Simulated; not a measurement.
# hypothetical GdPd2Pb2: which magnetic order is lowest, part 2 of 2

Aim: find out whether hypothetical GdPd2Pb2 carries moments, and which collinear order costs least.

Plane-wave spin-polarised DFT; first run at PBE with U = 4.8 eV on Gd f; each input names its own settings.

So far: Starting point; Coarse relaxation; Relaxing the structure. The relaxed cell has a = 4.762, c = 10.883 Å (conventional setting).

**4. Order 1, typed as ferro +**

Level of this step: PBE with U = 4.8 eV on Gd f; plane-wave spin-polarised DFT, collinear, default PAW files, self-consistent single point.

The density is converged from the given moments; the state reached depends on that start.

All moments start parallel, the simplest order.

File input.yaml:

```yaml
crystal:
  lattice:
    - [-2.38075852, 2.38075852, 5.44128889]
    - [2.38075852, -2.38075852, 5.44128889]
    - [2.38075852, 2.38075852, -5.44128889]
  atoms:
    - { symbol: Gd, position: [0.0, 0.0, 0.0], spin: 7.0 }
    - { symbol: Pb, position: [0.63315853, 0.63315853, 0.0] }
    - { symbol: Pb, position: [0.36684147, 0.36684147, 0.0] }
    - { symbol: Pd, position: [0.25, 0.75, 0.5] }
    - { symbol: Pd, position: [0.75, 0.25, 0.5] }
magnetization:
  spin_polarized: true
kpoints:
  mp_grid: { grid: [12, 12, 12] }
hamiltonian:
  xc: pbe
  hubbard: { sites: [{ species: Gd, l: f, u_eff: 4.8 }] }
scf:
  occupations: { method: fermi_dirac, width: 0.05 }
  lower_state_search: "off"
checkpoint:
  write: ground.run
  compress: false
  write_wavefunctions: false
  write_every: 100000
output:
  write_density: true
  write_potential: true
  elf: true
  volumetric_format: npy
```

Started as:

```
$ dft run input.yaml --threads 2 --pin off --max-ram 5120MiB --backend cpu --events-out ev --progress --plain --runs-dir out
```

Numbers of over 12 decimals in the logs are rounded to 6 here.

Log:

```text
[...]
Crystal: 5 atoms, lattice volume = 123.365 Å³
Basis set: ecut = 420 eV, 2395 PW (Γ)
Bands: 54, of which v1, the nominal top of the filled ones, is band 41 counted from 1 (40 counted from 0)
Symmetry: 16 space group operations
[...]
k-points: 163 of 1728
[...]
Starting moments: Σ|m| = 7 μB on 1 of 5 sites
[...]
SCF iter   1: F=—  HF=-47123.449286 eV  |F-HF|=—  |Δ(HF+E_count)|=         —  Δρ=4.68e-1 (↑2.45e-1 ↓4.68e-1)  dr2=1.10e3  dr2_m=2.39e1  M=2.005 μB ∫|m|=2.650 μB  β_m=0.30  ethr=3.10e-3  ⟨swp⟩=6.8  Hψ=66710  notcnv=0  defer=10
[...]
SCF iter  15: F=-47092.239029 eV  HF=-47092.239029 eV  |F-HF|=1.32e-8  |Δ(HF+E_count)|=   6.24e-9  Δρ=1.75e-6 (↑1.75e-6 ↓1.54e-6)  dr2=2.22e-8  dr2_m=4.99e-10  M=7.361 μB ∫|m|=7.436 μB  ethr=1.22e-10  ⟨swp⟩=12.0  Hψ=71390  notcnv=0
SCF 1 converged in 15 iterations: F = -47092.239029 eV  dr2 = 2.22e-8
[...]
SCF converged after 15 iterations
Magnetization: 7.3612 μB (44.6806 up, 37.3194 down)
Absolute magnetization: 7.4382 μB (∫|ρ↑−ρ↓|, with the PAW one-centre terms)
[...]
Per-site moments (μB) at R_I (Å): [(7.225399, 1.491284), (-0.00494458, 1.113354), (-0.00494458, 1.113354), (0.00156899, 1.113354), (0.00156899, 1.113354)]
Free energy (F): -47092.239029 eV
[...]
Internal energy: -47092.216237 eV  (E = F + TS)
E sigma→0 (E₀):  -47092.227633 eV
Entropy (-TS):   -0.022792 eV (-4.558 meV/atom)
Fermi energy:    13.426388 eV
[...]
--- Band table (eV; the first three rows and the last of 326) ---
  k-point 0 ↑: bands = [... 37 lower, 10.8308, 11.1723, 11.2781, 11.7981, 11.8594, 12.3182, 12.3182, 13.1369, ... 9 higher]
  k-point 1 ↑: bands = [... 37 lower, 11.0890, 11.1456, 11.2368, 11.5112, 11.8061, 12.3965, 12.4281, 13.0574, ... 9 higher]
  k-point 2 ↑: bands = [... 37 lower, 11.0835, 11.0920, 11.1285, 11.2886, 11.7787, 12.4838, 12.5737, 12.8922, ... 9 higher]
  k-point 162 ↓: bands = [... 37 lower, 14.7783, 14.7925, 14.8107, 14.8107, 14.8366, 14.8878, 14.8878, 14.9233, ... 9 higher]
Occupation matrices written to <dir>
```

The job ended after 92 s (2 threads of Arm Neoverse V2, shared host; peak memory 1.8 GiB).

In the SCF lines HF is the Harris–Foulkes energy and dr2 the Hartree energy of the density residual, in eV; the loop may stop once dr2 is under the threshold and the program's other checks hold. Hψ counts applications of the Hamiltonian.

Site moment by atom:

| atom | site moment (μB) |
| --- | --- |
| Gd1 | 7.23 |
| Pb2 | 0.00 |
| Pb3 | 0.00 |
| Pd4 | 0.00 |
| Pd5 | 0.00 |

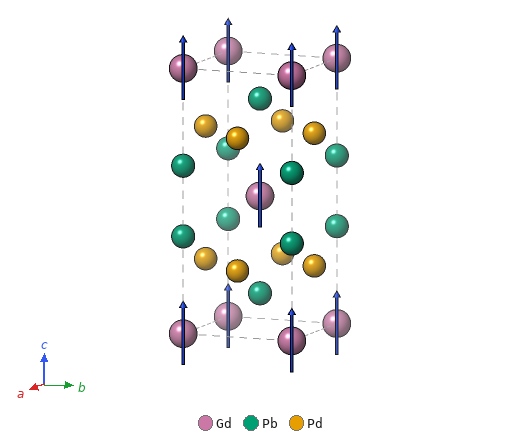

Site moment as arrows, the longest 7.23 μB. Up and down stand for the sign. Arrows give size and sign along the axis of quantisation, drawn up and down the page. Some periodic images of atoms are drawn too.

The run ends ferromagnetic, with moments up to 7.23 μB.

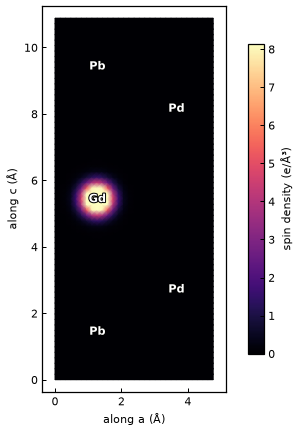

Spin density in the ac plane of the conventional cell at fractional y = 0.000, with atoms of Gd and Pb and Pd within 0.2 Å of it. The map starts off the cell's origin, so that atoms lie inside it.

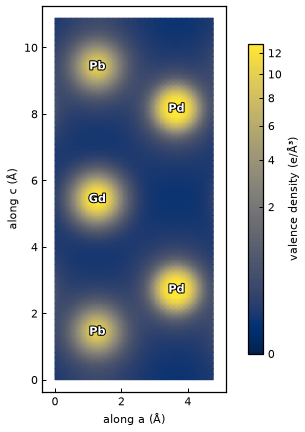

Valence density in the ac plane of the conventional cell at fractional y = 0.000, with atoms of Gd and Pb and Pd within 0.2 Å of it. It is the smooth field of the valence electrons, not physical close to the nuclei. The map starts off the cell's origin, so that atoms lie inside it. The colour scale is stretched toward low values.

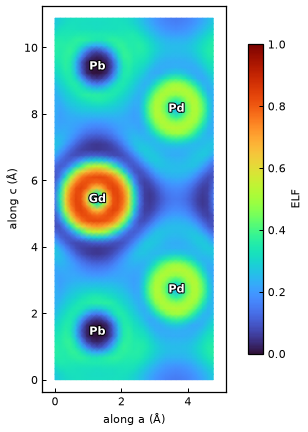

ELF in the ac plane of the conventional cell at fractional y = 0.000, with atoms of Gd and Pb and Pd within 0.2 Å of it. It is the smooth field of the valence electrons, not physical close to the nuclei. The map starts off the cell's origin, so that atoms lie inside it.

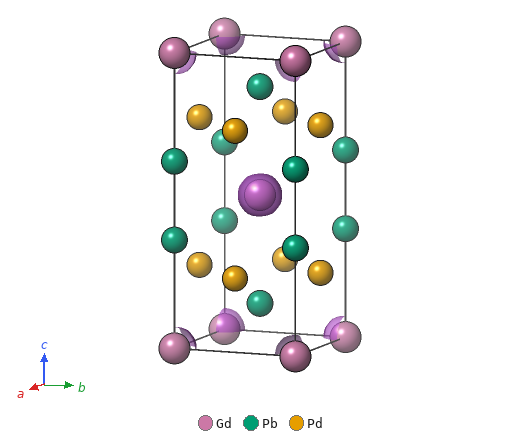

Surface of ELF = 0.76.

**5. Order 2, typed as antiferro q=(1/2,1/2,1/2) +−**

Wavevectors q are in fractions of the reciprocal vectors of the first cell as typed.

Now an order with opposed moments, at the same cutoff and smearing.

This order needs a doubled cell of 10 atoms.

input.yaml, the sections that differ from step 4:

```yaml
crystal:
  lattice:
    - [-4.76151704, 4.76151704, 10.88257778]
    - [0.0, 0.0, 10.88257778]
    - [0.0, 4.76151704, 0.0]
  atoms:
    - { symbol: Gd, position: [0.0, 0.0, 0.0], spin: 7.0 }
    - { symbol: Gd, position: [0.5, 0.0, 0.0], spin: -7.0 }
    - { symbol: Pb, position: [0.0, 0.63315853, 0.0] }
    - { symbol: Pb, position: [0.5, 0.63315853, 0.0] }
    - { symbol: Pb, position: [0.0, 0.36684147, 0.0] }
    - { symbol: Pb, position: [0.5, 0.36684147, 0.0] }
    - { symbol: Pd, position: [0.5, 0.75, 0.5] }
    - { symbol: Pd, position: [0.0, 0.75, 0.5] }
    - { symbol: Pd, position: [0.0, 0.25, 0.5] }
    - { symbol: Pd, position: [0.5, 0.25, 0.5] }
kpoints:
  mp_grid: { grid: [6, 12, 12] }
# magnetization, hamiltonian, scf, checkpoint: as in step 4
# output: removed
```

Log:

```text
[...]
Crystal: 10 atoms, lattice volume = 246.730 Å³
Basis set: ecut = 420 eV, 4797 PW (Γ)
Bands: 107, of which v1, the nominal top of the filled ones, is band 82 counted from 1 (81 counted from 0)
Symmetry: 16 space group operations
[...]
k-points: 100 of 864
[...]
Starting moments: Σ|m| = 14 μB on 2 of 10 sites
Starting magnetic order: antiferromagnet; a translation exchanges its spin sublattices: spin-degenerate at every k-point
[...]
SCF iter   1: F=—  HF=-94246.940198 eV  |F-HF|=—  |Δ(HF+E_count)|=         —  Δρ=3.74e-1 (↑3.74e-1 ↓3.74e-1)  dr2=2.21e3  dr2_m=4.76e1  M=0.000 μB ∫|m|=5.179 μB  β_m=0.30  ethr=3.10e-3  ⟨swp⟩=5.9  Hψ=39726  notcnv=0  defer=50
[...]
SCF iter  16: F=-94184.481371 eV  HF=-94184.481371 eV  |F-HF|=5.97e-10  |Δ(HF+E_count)|=   7.63e-9  Δρ=3.00e-7 (↑3.00e-7 ↓3.00e-7)  dr2=1.29e-9  dr2_m=2.21e-11  M=0.000 μB ∫|m|=14.947 μB  ethr=3.19e-11  ⟨swp⟩=1.0  Hψ=27340  notcnv=0
SCF 1 converged in 16 iterations: F = -94184.481371 eV  dr2 = 1.29e-9
[...]
SCF converged after 16 iterations
an eigenvalue changed by more than its tolerance at an iteration that met the thresholds in force, so the SCF went on 1 time: the last check found none over its tolerance
Magnetization: 0.0000 μB (82.0000 up, 82.0000 down)
Absolute magnetization: 14.9618 μB (∫|ρ↑−ρ↓|, with the PAW one-centre terms)
[...]
Per-site moments (μB) at R_I (Å): [(7.232259, 1.491284), (-7.232259, 1.491284), (0.00623771, 1.113354), (-0.00623771, 1.113354), (0.00623771, 1.113354), (-0.00623771, 1.113354), (-4.380854723731729e-17, 1.113354), (-6.823540775752141e-18, 1.113354), (-6.103941216055987e-17, 1.113354), (4.7092674299195746e-17, 1.113354)]
Free energy (F): -94184.481371 eV
[...]
Internal energy: -94184.434565 eV  (E = F + TS)
E sigma→0 (E₀):  -94184.457968 eV
Entropy (-TS):   -0.046806 eV (-4.681 meV/atom)
Fermi energy:    13.418117 eV
[...]
Occupation matrices written to <dir>
```

Wall time 2.9 min (2 threads); peak memory 3.7 GiB; 5.5 min of CPU time.

Site moment by atom:

| atom | site moment (μB) |
| --- | --- |
| Gd1 | 7.23 |
| Gd2 | -7.23 |
| Pb3 | 0.01 |
| Pb4 | -0.01 |
| Pb5 | 0.01 |
| Pb6 | -0.01 |
| Pd7 | 0.00 |
| Pd8 | 0.00 |
| Pd9 | 0.00 |
| Pd10 | 0.00 |

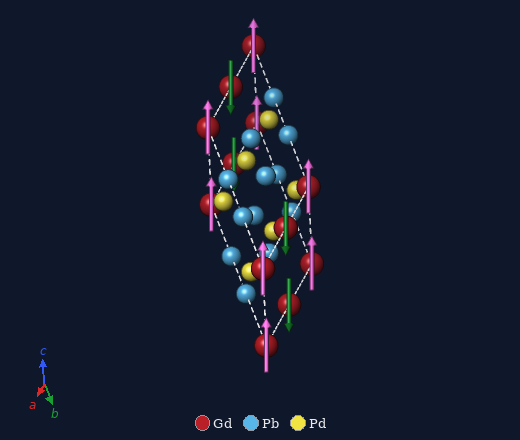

Site moment as arrows, the longest 7.23 μB. Up and down stand for the sign. Arrows give size and sign along the axis of quantisation, drawn up and down the page. The two directions have two colours. Some periodic images of atoms are drawn too.

The run ends antiferromagnetic, with moments up to 7.23 μB, 0.331 meV an atom below the first run in free energy.

**6. Run 3 (antiferro q=(0,0,1/2) +−)**

A self-consistent run from these starting moments shows which magnetic state they lead to.

The cell is doubled to 10 atoms to hold this order.

This run holds the same structure in another cell (a 12.797 → 6.399 Å, b 10.883 → 6.399 Å, c 4.762 → 12.797 Å, α 90.0 → 136.3°, β 68.2 → 136.3°, γ 31.7 → 63.5°).

input.yaml, the sections that differ from step 5:

```yaml
crystal:
  lattice:
    - [-2.38075852, 2.38075852, 5.44128889]
    - [2.38075852, -2.38075852, 5.44128889]
    - [4.76151704, 4.76151704, -10.88257778]
  atoms:
    - { symbol: Gd, position: [0.0, 0.0, 0.0], spin: 7.0 }
    - { symbol: Gd, position: [0.0, 0.0, 0.5], spin: -7.0 }
    - { symbol: Pb, position: [0.63315853, 0.63315853, 0.0] }
    - { symbol: Pb, position: [0.63315853, 0.63315853, 0.5] }
    - { symbol: Pb, position: [0.36684147, 0.36684147, 0.0] }
    - { symbol: Pb, position: [0.36684147, 0.36684147, 0.5] }
    - { symbol: Pd, position: [0.25, 0.75, 0.25] }
    - { symbol: Pd, position: [0.25, 0.75, 0.75] }
    - { symbol: Pd, position: [0.75, 0.25, 0.25] }
    - { symbol: Pd, position: [0.75, 0.25, 0.75] }
kpoints:
  mp_grid: { grid: [12, 12, 6] }
# magnetization, hamiltonian, scf, checkpoint: as in step 5
```

Log:

```text
[...]
Crystal: 10 atoms, lattice volume = 246.730 Å³
Basis set: ecut = 420 eV, 4811 PW (Γ)
Bands: 107, of which v1, the nominal top of the filled ones, is band 82 counted from 1 (81 counted from 0)
Symmetry: 8 space group operations
[...]
k-points: 154 of 864
[...]
Starting moments: Σ|m| = 14 μB on 2 of 10 sites
[...]
Free energy (F): -94184.480836 eV
[...]
Internal energy: -94184.435091 eV  (E = F + TS)
E sigma→0 (E₀):  -94184.457963 eV
Entropy (-TS):   -0.045745 eV (-4.574 meV/atom)
Fermi energy:    13.422491 eV
[...]
Occupation matrices written to <dir>
[key lines of the parts left out:]
SCF converged after 17 iterations
Magnetization: 0.0000 μB (82.0000 up, 82.0000 down)
```

Wall time 3.5 min (2 threads); peak memory 4.5 GiB.

Site moment by atom:

| atom | site moment (μB) |
| --- | --- |
| Gd1 | 7.23 |
| Gd2 | -7.23 |
| Pb3 | 0.00 |
| Pb4 | 0.00 |
| Pb5 | 0.00 |
| Pb6 | 0.00 |
| Pd7 | 0.00 |
| Pd8 | 0.00 |
| Pd9 | 0.00 |
| Pd10 | 0.00 |

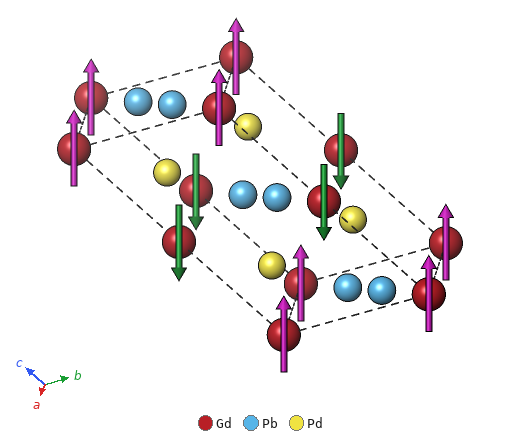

Site moment as arrows, the longest 7.23 μB. Up and down stand for the sign. Arrows give size and sign along the axis of quantisation, drawn up and down the page. The two directions have two colours. Some periodic images of atoms are drawn too.

The run ends antiferromagnetic, with moments up to 7.23 μB, 0.278 meV an atom below the first run in free energy.

**7. Start 4: antiferro q=(0,1/2,0) +−**

The cell is doubled to 10 atoms to hold this order.

This run holds the same structure in another cell (b 6.399 → 12.797 Å, c 12.797 → 6.399 Å).

input.yaml, the sections that differ from step 6:

```yaml
crystal:
  lattice:
    - [-2.38075852, 2.38075852, 5.44128889]
    - [4.76151704, -4.76151704, 10.88257778]
    - [2.38075852, 2.38075852, -5.44128889]
  atoms:
    - { symbol: Gd, position: [0.0, 0.0, 0.0], spin: 7.0 }
    - { symbol: Gd, position: [0.0, 0.5, 0.0], spin: -7.0 }
    - { symbol: Pb, position: [0.63315853, 0.316579265, 0.0] }
    - { symbol: Pb, position: [0.63315853, 0.816579265, 0.0] }
    - { symbol: Pb, position: [0.36684147, 0.183420735, 0.0] }
    - { symbol: Pb, position: [0.36684147, 0.683420735, 0.0] }
    - { symbol: Pd, position: [0.25, 0.375, 0.5] }
    - { symbol: Pd, position: [0.25, 0.875, 0.5] }
    - { symbol: Pd, position: [0.75, 0.125, 0.5] }
    - { symbol: Pd, position: [0.75, 0.625, 0.5] }
kpoints:
  mp_grid: { grid: [12, 6, 12] }
# magnetization, hamiltonian, scf, checkpoint: as in step 6
```

Log:

```text
Gd: projections on atomic orbitals take those of the free atom [Kr 4d10] 4f7 5s2 5p6 5d1 6s2, of charge +0.00 (hamiltonian.pseudopotentials.projection_atoms); the dataset's partial waves leave at most 2.5e-4 of an orbital's norm unspanned inside its sphere
Pb: projections on atomic orbitals take those of the free atom [Xe 4f14] 5d10 6s2 6p2, of charge +0.00 (hamiltonian.pseudopotentials.projection_atoms); the dataset's partial waves leave at most 2.1e-5 of an orbital's norm unspanned inside its sphere
[...]
with nothing else changed it takes a maximum of at least 6.06 GiB, with nothing to spare, and 6.67 GiB leaves up to a tenth: --max-ram 6.67GiB where that set the maximum, else more of the term that did, and with no share typed, where 6.67 GiB is over 0.88 of the host's memory or its container's limit, a share of 0.88 or more that holds the maximum too (--max-ram-frac F), where one does; The budget is ten elevenths of [...]
```

It took 10 s on 2 threads; peak memory 2.2 GiB.

The run ended with an error.

The program's message: “Error: memory limit exceeded: the `cold-start seed` phase needs 6.06 GiB against the run's memory maximum of 5.00 GiB; largest carriers: wavefunctions 3.72 GiB, hubbard atomic tables 1.84 GiB, unmodel …”

The program's reason: memory limit exceeded: the `cold-start seed` phase needs 6.06 GiB against the run's memory maximum of 5.00 GiB.

**8. The states side by side**

Lowest of the starts tried; no proof of the ground state. Ranking, by row:

| typed order | final state | order kept | energy over the lowest (meV an atom) | energy (meV a magnetic atom) | largest moment (μB) | net moment (μB a cell) | atoms |
| --- | --- | --- | --- | --- | --- | --- | --- |
| antiferro q=(1/2,1/2,1/2) +- | antiferromagnetic | yes | 0 | 0 | 7.232 | 0 | 10 |
| antiferro q=(0,0,1/2) +- | antiferromagnetic | yes | 0.053 | 0.267 | 7.231 | 0 | 10 |
| ferro + | ferromagnetic | yes | 0.331 | 1.656 | 7.225 | 7.361 | 5 |

**9. What came out**

```
lowest state found                : antiferromagnetic (typed antiferro q=(1/2,1/2,1/2) +−)
largest site moment in that state : 7.23 μB
net moment a cell in that state   : 0 μB
next state                        : antiferromagnetic, 0.267 meV a magnetic atom higher
```

What this shows: Of the runs that finished, the antiferromagnetic state from the start «antiferro q=(1/2,1/2,1/2) +−» lies lowest, with moments up to 7.23 μB, 0.27 meV a magnetic atom below the next, another antiferromagnetic state. The two lowest states lie so close that the mesh, the functional or spin–orbit coupling could swap them. The moments on Gd change by no more than 1 % between the orders, so they keep their size. Not in the ranking, since the run did not finish: «antiferro q=(0,1/2,0) +−». These are free energies at a smearing of 0.05 eV. Over both relaxations the volume changed by +20.3 %. The shortest Gd–Gd distance went from 4.41 to 4.76 Å.

What this leaves open: Only free energies at a smearing of 0.05 eV are compared; with states at the Fermi level the differences shift at zero width. Only the starts of this study were tried, which is no proof of the ground state: further patterns and wavevectors are not in the ranking. The program's own search for lower states was off in the run that this rests on. The 4f shell is half filled, so it carries no orbital moment to first order.

[Logs and program files are shortened in this print: banners, set-up blocks, solver, clock and traceback lines can be left out without a mark of their own.]

[Logs are printed without paths, hosts, clocks, repeated set-up lines and the standing remarks that a program may print on its own settings, such as how far it seeks lower states.]

[Hosts, paths, dates, database ids (printed as entryN), source tags and the programs' standing remarks are cut or masked in the printed files.]

[Where a cell is said to come from a database of computed structures, the database is the Materials Project.]
